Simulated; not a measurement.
# Selenium (P3_121, 3 atoms a cell): G0W0 against the exchange fraction of its start

Aim: G0W0 for Selenium (P3_121, 3 atoms a cell) as the exact-exchange fraction of the start is raised.

Main program and level: unnamed code; G0W0 on a series of starts, plane waves, PAW.

**What was measured.**

- Gap 1.68 eV: quasiparticle gap from dI/dV; STS; 78 K; film (ultrathin trigonal Se film on Te film) (“Selenium / Tellurium Two-Dimensional Structures: from Isovalent Se Dopants in Te to Atomically Thin Se Films”, 2023, arxiv:2307.02723).

- Gap 1.95 ± 0.04 eV: optical gap from Tauc plot, consistent with EQE derivative; UV-vis absorption; film (evaporated film annealed at 200 C for 2 min) (“Ultrathin high band gap solar cells with improved efficiencies from the world’s oldest photovoltaic material”, 2017, pmc:5613033).

**1. The starting structure**

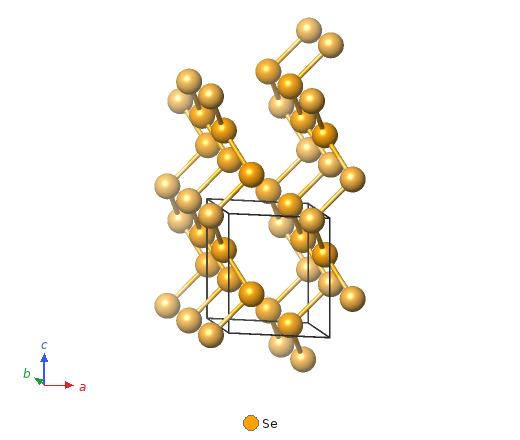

The cell as given, slightly off an axis (selenium orange). 1×2×2 cells are drawn. Some periodic images of atoms are drawn too.

The cell and positions come from the Crystallography Open Database and are kept as given unless a step says otherwise.

**2. Start PBE**

Now the one-shot GW correction: screening in the RPA, then the self-energy of the levels asked for. This step takes PAW set soft_1 files.

This step: G0W0 on PBE, plane waves, PAW; PAW set soft_1.

input.yaml

```yaml
crystal:
  lattice:
    - [4.3662, 0.0, 0.0]
    - [-2.1831, 3.781240118, 0.0]
    - [0.0, 0.0, 4.9536]
  atoms:
    - { symbol: Se, position: [0.2254, 0.0, 0.3333333333] }
    - { symbol: Se, position: [0.0, 0.2254, 0.6666666667] }
    - { symbol: Se, position: [0.7746, 0.7746, 0.0] }
kpoints:
  mp_grid: { grid: [6, 6, 4] }
hamiltonian:
  xc: pbe
  pseudopotentials: { kind: paw, paw: { folder: soft_1 } }
scf:
  occupations: { method: fixed }
gw:
  n_empty_bands: 341
  ecut_chi: 150.0
  qp_bands: [v2, c2]
  qp_kpoints: band_edges
  screening: { model: contour_deformation }
```

Command:

```
> dft run input.yaml --threads 3 --pin off --max-ram 92160MiB --backend cuda --events-out ev --progress --plain --runs-dir out --devices 1 --max-vram 13GiB
```

Numbers of over 12 decimals in the logs are rounded to 6 here.

The log of the run:

```text
GPUs: using 1 of 1 available (devices: 1).
Engine: dft, x86_64-unknown-linux-gnu
Pseudopotentials: kind: paw
Pseudopotential: Se, paw, valence charge 16, recommended cutoff 420 eV (normal), soft_1/Se.paw
Functional definition: PBE
  parameter kappa = 0.804
  parameter beta = 0.066725
  exchange = pbe_x(kappa = kappa, mu = beta*pi^2/3)
  correlation = pbe_c(beta = beta)
device memory: the entry about to start is reckoned to put 0.9 GiB on a device that reports 13.5 GiB free (of which the cap on the GPU budget leaves the run 13.0 GiB)
GPU FFT provider: cuFFT
GPU libraries: cuBLAS 13.8.2, cuFFT 12.4.0, cuSOLVER 12.3.4
Crystal: 3 atoms, lattice volume = 81.782 Å³
Basis set: ecut = 420 eV, 1583 PW (Γ)
Bands: 29, of which v1, the nominal top of the filled ones, is band 24 counted from 1 (23 counted from 0)
Symmetry: 6 space group operations
Space group: P3121 (ITA 152), of the structure as read, at distance tolerance 4.3e-5 Å
k-points: 24 of 144 (time reversal used)
Non-local potential: Se, projectors of the file, l = 0: 2, l = 1: 2, l = 2: 3, l = 3: 1
PAW form: soft (Blöchl's): semilocal exchange-correlation on the pseudo side does not see the compensation charge
PAW one-centre angular grid: Se, 590 points (default); XC on 64 Gauss nodes
Initial density: superposition of atomic densities (chi_scale 0.1, normalization cell)
Initial wavefunctions: pseudopotential atomic-orbital guess
GPU buffer pool allocated for 32400 grid points (all kernels)
GPU transforms: local potential and band sums: pruned to the plane-wave sphere, on 30×30×36
Functional: x = pbe(κ = 0.804, μ = 0.219515), c = pbe(β = 0.066725)
SCF iter   1: F=—  HF=-16407.299670 eV  |F-HF|=—  |Δ(HF+E_count)|=         —  Δρ=2.78e-2  dr2=3.89e-1  ethr=3.10e-3  ⟨swp⟩=4.7  Hψ=2552  notcnv=0  defer=56
preconditioner: auto → Resta (q_TF=auto, 2.496 Å⁻¹)  ε∞=3.8  [insulator: Δε(μ)=1.127 eV  Ē_g=10.457 eV  n_scr=20 (ndim 8)  ℏωp=17.4 eV  f_vac=0.063  ε∞_Penn≈3.8]
SCF iter   2: F=—  HF=-16407.242376 eV  |F-HF|=—  |Δ(HF+E_count)|=   5.73e-2  Δρ=1.54e-2  dr2=1.23e-1  ethr=8.11e-4  ⟨swp⟩=2.0  Hψ=939  notcnv=0  defer=67
SCF iter   3: F=—  HF=-16407.226581 eV  |F-HF|=—  |Δ(HF+E_count)|=   1.58e-2  Δρ=1.57e-3  dr2=1.72e-3  ethr=2.56e-4  ⟨swp⟩=2.4  Hψ=878  notcnv=0  defer=69
SCF iter   4: F=—  HF=-16407.227419 eV  |F-HF|=—  |Δ(HF+E_count)|=   8.38e-4  Δρ=6.17e-4  dr2=2.29e-4  ethr=3.58e-6  ⟨swp⟩=2.0  Hψ=1297  notcnv=0  defer=71
SCF iter   5: F=—  HF=-16407.227546 eV  |F-HF|=—  |Δ(HF+E_count)|=   1.27e-4  Δρ=2.01e-4  dr2=3.77e-5  ethr=4.77e-7  ⟨swp⟩=2.0  Hψ=1297  notcnv=0  defer=71
SCF iter   6: F=—  HF=-16407.227618 eV  |F-HF|=—  |Δ(HF+E_count)|=   7.28e-5  Δρ=5.28e-5  dr2=2.41e-6  ethr=7.86e-8  ⟨swp⟩=2.0  Hψ=888  notcnv=0  defer=46
SCF iter   7: F=-16407.227624 eV  HF=-16407.227624 eV  |F-HF|=1.06e-7  |Δ(HF+E_count)|=   5.52e-6  Δρ=1.06e-5  dr2=6.76e-8  ethr=2.08e-10  ⟨swp⟩=7.1  Hψ=3165  notcnv=0
SCF 1 converged in 7 iterations: F = -16407.227624 eV  dr2 = 6.76e-8
[...]
device memory: the entry about to start is reckoned to put 1.0 GiB (of the 1.1 GiB reckoned in all, the device holds 0.1 GiB already) on a device that reports 13.4 GiB free (of which the cap on the GPU budget leaves the run 12.9 GiB)
NSCF: frozen V_eff on 24 k-points, pencils in batches of 32, up to order 116
[...]
device memory: the entry about to start is reckoned to put 5.5 GiB on a device that reports 13.6 GiB free (of which the cap on the GPU budget leaves the run 13.0 GiB)
NSCF: frozen V_eff on 24 k-points
G₀W₀ screening: q 1/24
[... further progress lines ...]
SCF converged after 7 iterations
Free energy (F): -16407.227624 eV
Harris-Foulkes:  -16407.227624 eV  (|F-HF|=1.06e-7)
Internal energy: -16407.227624 eV  (E = F + TS)
E sigma→0 (E₀):  -16407.227624 eV
Fermi energy:    6.527454 eV
--- Per-component energies (eV) ---
  E_band       = -1244.097099
  E_kinetic    = 329.277930
  E_local      = -8421.310229  (includes V_loc(G=0)·N_el)
  E_nonlocal   = -1060.724501
  E_hartree    = 4372.041885
  E_xc         = -253.943232
  E_vxc        = -269.212467  (∫ρ·V_xc dr)
  E_paw        = -6390.993711  (= ΣΔE_a)
  E_vpaw       = -566.212201  (= ΣTr[D̂ρ^β])
  E_aug_tail   = -0.001113  (compensation charges beyond the density's cutoff)
  E_ewald      = -4981.574654
  E_smearing   = -0.000000  (= −TS)
  E_closure    = 0.000000  (closes the sum)
  Σ components = -16407.227624   (vs F -16407.227624, Δ=0.00e0)
--- Band table (eV; the first three rows and the last of 24) ---
  k-point 0: bands = [... 20 lower, 2.7575, 4.4707, 4.4707, 6.1043, 8.4024, 8.4024, 8.6787, 12.6864, ... 1 higher]
  k-point 1: bands = [... 20 lower, 3.0174, 4.5681, 4.9450, 5.6795, 7.9720, 8.0427, 8.2135, 13.2633, ... 1 higher]
  k-point 2: bands = [... 20 lower, 3.1291, 4.9683, 4.9683, 5.3905, 7.7285, 7.7285, 7.7960, 12.7991, ... 1 higher]
  k-point 23: bands = [... 20 lower, 1.5638, 5.5293, 6.2984, 6.2984, 7.5497, 9.2295, 9.2295, 13.1808, ... 1 higher]
--- G₀W₀: contour deformation, 7 samples at zero and on the imaginary axis and 1 off it, 144 q-points, 341 empty bands' worth ---
  eigenvalues of the whole cell's RPA ε∞ on this k-mesh (on a slab, of 1 + 4πα/V) = 9.1379, 9.1379, 13.7065; static W/v taken at q = 0 is 0.091473
  bands read: the sum over 365 bands ends inside a degenerate multiplet in 1 slot, whose members it reads at an even weight; the widest, k=21: bands 365 to 366 (counted from 1) at 1/2 each
  gw.qp_kpoints: band_edges: 12 of 24 stored k-points solved, in 1 pass; an edge of the gap read off the rows below is read off those points alone
    valence top: of the k-points left out ik 18 came nearest to being solved in a further pass, in band 24 (counted from 1, as in the quasiparticle table): it holds the edge there only if its correction is more favourable than any solved in that band by at least 0.519 eV; those differ by 0.089 eV
    conduction bottom: of the k-points left out ik 4 came nearest to being solved in a further pass, in band 25 (counted from 1, as in the quasiparticle table): it holds the edge there only if its correction is more favourable than any solved in that band by at least 0.453 eV; those differ by 0.117 eV
    ik  band        ε_KS         Σx   Σc(E_QP)       V_xc       Z   E_QP_lin       E_QP  E_QP is
     0    23      4.4707   -17.1437     2.6343   -13.9114  0.6811     3.8500     3.8727  root
     0    24      6.1043   -17.6169     1.9759   -15.0073  0.7214     5.4585     5.4706  root
     0    25      8.4024   -10.7755    -4.1076   -15.0568  0.7261     8.5770     8.5761  root
     0    26      8.4024   -10.7755    -4.1076   -15.0568  0.7261     8.5770     8.5761  root
     1    23      4.9450   -17.3243     2.4055   -14.2959  0.7006     4.3046     4.3221  root
     1    24      5.6795   -17.3244     2.0745   -14.6267  0.7145     5.0423     5.0563  root
     1    25      7.9720    -9.9361    -3.8221   -13.8659  0.7449     8.0799     8.0797  root
     1    26      8.0427   -10.6982    -3.8619   -14.6945  0.7316     8.1776     8.1771  root
     2    23      4.9683   -16.8296     2.3044   -13.9286  0.6957     4.3540     4.3718  root
     2    24      5.3905   -17.5456     2.2192   -14.6975  0.7118     4.7471     4.7615  root
     2    25      7.7285    -9.6169    -3.6725   -13.3561  0.7508     7.7953     7.7952  root
     2    26      7.7285    -9.6169    -3.6725   -13.3561  0.7508     7.7953     7.7952  root
     3    23      4.8564   -17.5028     2.1526   -14.7496  0.7046     4.2396     4.2558  root
     3    24      5.9037   -17.4471     1.9690   -14.8532  0.7189     5.2661     5.2788  root
[...]
19    26      9.1100   -10.7392    -4.1032   -14.9656  0.7161     9.2337     9.2331  root
    23    23      6.2984   -17.4559     1.3133   -15.5637  0.7328     5.7112     5.7196  root
    23    24      6.2984   -17.4559     1.3133   -15.5637  0.7328     5.7112     5.7196  root
    23    25      7.5497   -11.3279    -3.5924   -15.0623  0.7430     7.6921     7.6917  root
    23    26      9.2295   -10.7515    -4.2309   -15.1531  0.7112     9.4013     9.4001  root
```

Elapsed: 72 s, on 1 × NVIDIA H100 80GB HBM3 (shared by 6 runs) with 3 threads of AMD EPYC 7R13 (Zen 3), shared host; peak memory 1.8 GiB.

Numbers from this step:

| Property | Result |
| --- | --- |
| bands summed | 365 |
| RPA ε∞ on this mesh (eigenvalues) | 9.138, 9.138, 13.71 |
| plane waves in the screening matrix | 351 |
| q-points in the mesh | 144 |
| G0W0 gap on the mesh | 1.715 eV |
| k of the valence top | 0, -0.5, -0.5 |
| k of the conduction bottom | 0.3333, 0.3333, -0.5 |
| starting gap on the mesh | 1.022 eV |
| Z at the valence top | 0.7379 |
| Z at the conduction bottom | 0.7430 |
| least direct G0W0 gap on the computed points | 1.972 eV |

The gap on the mesh goes from 1.02 eV to 1.72 eV, a correction of +0.69 eV. Between the two edge states, bare exchange in place of the xc potential would open the gap by 5.37 eV, and correlation takes back 4.68 eV.

**3. Start PBE with 35 % screened exact exchange**

The share of exact exchange in the start is moved, to follow start and result together. These starts are built on PBE, whatever the semilocal base run was.

This step: G0W0 on PBE with a share 0.35 of screened exact exchange (omega 0.2078 1/A), plane waves, PAW; PAW set soft_1.

input.yaml, as its differences from that of step 2:

```diff
@@ -12,3 +12,6 @@
 hamiltonian:
-  xc: pbe
+  xc:
+    exchange: pbe
+    correlation: pbe
+    exx: { coeff: 0.35, omega: 0.2078 }
   pseudopotentials: { kind: paw, paw: { folder: soft_1 } }
```

The log of the run:

```text
GPUs: using 1 of 1 available (devices: 1).
[...]
davidson cushion auto → on  (no smearing: the cushion is to keep the highest requested band from converging to the state above it; pin scf.eigensolver.cushion to override)
[...]
GPU FFT provider: cuFFT
GPU libraries: cuBLAS 13.8.2, cuFFT 12.4.0, cuSOLVER 12.3.4
Crystal: 3 atoms, lattice volume = 81.782 Å³
Basis set: ecut = 420 eV, 1583 PW (Γ)
Bands: 29, of which v1, the nominal top of the filled ones, is band 24 counted from 1 (23 counted from 0)
Symmetry: 6 space group operations
[...]
k-points: 24 of 144 (time reversal used)
[...]
GPU buffer pool allocated for 32400 grid points (all kernels)
[...]
iter 1 solved again at ethr=8.55e-4 eV; its pass at ethr=1.00e-1 eV (dr2=4.10e-1 eV) is discarded
[...]
0    23      3.3380   -17.2978     2.2363   -15.0282  0.7455     3.3047     3.3048  root
     0    24      5.1656   -17.7746     1.7699   -15.8833  0.7719     5.0440     5.0443  root
     0    25      8.9481   -10.3027    -3.9228   -14.2135  0.7779     8.9360     8.9360  root
     0    26      8.9481   -10.3027    -3.9228   -14.2135  0.7779     8.9360     8.9360  root
     1    23      3.8781   -17.4580     2.0636   -15.3279  0.7580     3.8116     3.8117  root
     1    24      4.7127   -17.5040     1.8447   -15.5545  0.7670     4.6077     4.6079  root
     1    25      8.4223    -9.3124    -3.6993   -12.9753  0.7928     8.3859     8.3859  root
     1    26      8.4910   -10.2007    -3.7099   -13.9132  0.7828     8.4937     8.4937  root
[...]
23    23      5.5575   -17.6548     1.2045   -16.2678  0.7823     5.3745     5.3749  root
    23    24      5.5575   -17.6548     1.2045   -16.2678  0.7823     5.3745     5.3749  root
    23    25      7.9889   -10.7751    -3.5982   -14.3901  0.7902     8.0057     8.0057  root
    23    26      9.8225   -10.2161    -3.9916   -14.1844  0.7701     9.7993     9.7993  root
[key lines of the parts left out:]
Free energy (F): -16413.194923 eV
Fermi energy:    5.866339 eV
```

Elapsed: 76 s, on 1 × NVIDIA H100 80GB HBM3 (shared by 6 runs) with 3 threads; peak memory 2.1 GiB; 99 s of CPU time.

Numbers from this step:

```yaml
bands_summed: 365
rpa_eps_infinity_on_this_mesh_eigenvalues: 5.452, 5.452, 8.200
plane_waves_in_the_screening_matrix: 351
q_points_in_the_mesh: 144
g0w0_gap_on_the_mesh: 2.337 eV
k_of_the_valence_top: 0, -0.5, -0.5
k_of_the_conduction_bottom: 0.3333, 0.3333, -0.5
starting_gap_on_the_mesh: 2.123 eV
z_at_the_valence_top: 0.7863
z_at_the_conduction_bottom: 0.7902
least_direct_g0w0_gap_on_the_computed_points: 2.631 eV
```

Against the run with 6×6×4 mesh, 341 empty bands, screening to 150 eV, PAW set soft_1 files on PBE, the gap moves by +0.62 eV, while the start moved by +1.10 eV.

**4. Start PBE with 40 % screened exact exchange**

This step: G0W0 on PBE with a share 0.4 of screened exact exchange (omega 0.2078 1/A), plane waves, PAW; PAW set soft_1.

input.yaml, as its differences from that of step 3:

```diff
@@ -15,3 +15,3 @@
     correlation: pbe
-    exx: { coeff: 0.35, omega: 0.2078 }
+    exx: { coeff: 0.4, omega: 0.2078 }
   pseudopotentials: { kind: paw, paw: { folder: soft_1 } }
```

The log of the run:

```text
GPUs: using 1 of 1 available (devices: 1).
[...]
GPU FFT provider: cuFFT
GPU libraries: cuBLAS 13.8.2, cuFFT 12.4.0, cuSOLVER 12.3.4
Crystal: 3 atoms, lattice volume = 81.782 Å³
Basis set: ecut = 420 eV, 1583 PW (Γ)
Bands: 29, of which v1, the nominal top of the filled ones, is band 24 counted from 1 (23 counted from 0)
Symmetry: 6 space group operations
[...]
k-points: 24 of 144 (time reversal used)
[...]
1    25      8.4952    -9.2293    -3.6767   -12.8419  0.7987     8.4313     8.4312  root
     1    26      8.5630   -10.1344    -3.6834   -13.7949  0.7890     8.5401     8.5401  root
[...]
23    23      5.4427   -17.6777     1.1870   -16.3776  0.7883     5.3293     5.3295  root
    23    24      5.4427   -17.6777     1.1870   -16.3776  0.7883     5.3293     5.3295  root
    23    25      8.0645   -10.7051    -3.5887   -14.2822  0.7960     8.0529     8.0529  root
    23    26      9.9153   -10.1440    -3.9561   -14.0405  0.7771     9.8558     9.8557  root
[key lines of the parts left out:]
Free energy (F): -16414.086819 eV
Fermi energy:    5.762872 eV
```

It took 90 s on 1 × NVIDIA H100 80GB HBM3 (shared by 6 runs) with 3 threads; peak memory 2.1 GiB; 2.2 min of CPU time.

Numbers from this step:

- bands summed: 365
- RPA ε∞ on this mesh (eigenvalues): 5.170, 5.170, 7.737
- plane waves in the screening matrix: 351
- G0W0 gap on the mesh: 2.425 eV
- k of the valence top: 0, -0.5, -0.5
- k of the conduction bottom: 0.3333, 0.3333, -0.5
- starting gap on the mesh: 2.302 eV
- least direct G0W0 gap on the computed points: 2.723 eV

Against the run with 6×6×4 mesh, 341 empty bands, screening to 150 eV, PAW set soft_1 files on PBE with 35 % screened exact exchange, the gap moves by +0.09 eV, while the start moved by +0.18 eV.

**5. Start PBE with 50 % screened exact exchange**

This step: G0W0 on PBE with a share 0.5 of screened exact exchange (omega 0.2078 1/A), plane waves, PAW; PAW set soft_1.

input.yaml, as its differences from that of step 4:

```diff
@@ -15,3 +15,3 @@
     correlation: pbe
-    exx: { coeff: 0.4, omega: 0.2078 }
+    exx: { coeff: 0.5, omega: 0.2078 }
   pseudopotentials: { kind: paw, paw: { folder: soft_1 } }
```

The log of the run:

```text
GPUs: using 1 of 1 available (devices: 1).
[...]
GPU FFT provider: cuFFT
GPU libraries: cuBLAS 13.8.2, cuFFT 12.4.0, cuSOLVER 12.3.4
Crystal: 3 atoms, lattice volume = 81.782 Å³
Basis set: ecut = 420 eV, 1583 PW (Γ)
Bands: 29, of which v1, the nominal top of the filled ones, is band 24 counted from 1 (23 counted from 0)
Symmetry: 6 space group operations
[...]
k-points: 24 of 144 (time reversal used)
[...]
1    25      8.6458    -9.0669    -3.6293   -12.5724  0.8096     8.5221     8.5219  root
     1    26      8.7112   -10.0052    -3.6288   -13.5551  0.8008     8.6325     8.6324  root
[...]
23    23      5.2074   -17.7196     1.1513   -16.6024  0.7996     5.2415     5.2415  root
    23    24      5.2074   -17.7196     1.1513   -16.6024  0.7996     5.2415     5.2415  root
    23    25      8.2230   -10.5708    -3.5645   -14.0598  0.8068     8.1475     8.1474  root
    23    26     10.1053   -10.0029    -3.8851   -13.7498  0.7901     9.9673     9.9670  root
[key lines of the parts left out:]
Free energy (F): -16415.898712 eV
Fermi energy:    5.550124 eV
```

Wall time 2 min (1 × NVIDIA H100 80GB HBM3 (shared by 6 runs) with 3 threads); peak memory 2.2 GiB.

This step gave:

```
bands summed                                 : 365
RPA ε∞ on this mesh (eigenvalues)            : 4.696, 4.696, 6.950
plane waves in the screening matrix          : 351
G0W0 gap on the mesh                         : 2.598 eV
k of the valence top                         : 0, -0.5, -0.5
k of the conduction bottom                   : 0.3333, 0.3333, -0.5
starting gap on the mesh                     : 2.673 eV
least direct G0W0 gap on the computed points : 2.906 eV
```

Against the run with 6×6×4 mesh, 341 empty bands, screening to 150 eV, PAW set soft_1 files on PBE with 40 % screened exact exchange, the gap moves by +0.17 eV, while the start moved by +0.37 eV.

(Part 1 of 2 ends here.)

[Paths, hosts, dates, memory and timing lines, banners, echoed tables and standing remarks are left out of the program output.]

[Logs are printed without paths, hosts, clocks, repeated set-up lines and the standing remarks that a program may print on its own settings, such as how far it seeks lower states.]

[Runs of the session that timed out or met a known fault of the program may be left out.]

[Cells called generated may have been cut or substituted from an entry of the Crystallography Open Database or the Materials Project.]

[Hosts, paths, dates, database ids (printed as entryN), source tags and the programs' standing remarks are cut or masked in the printed files.]
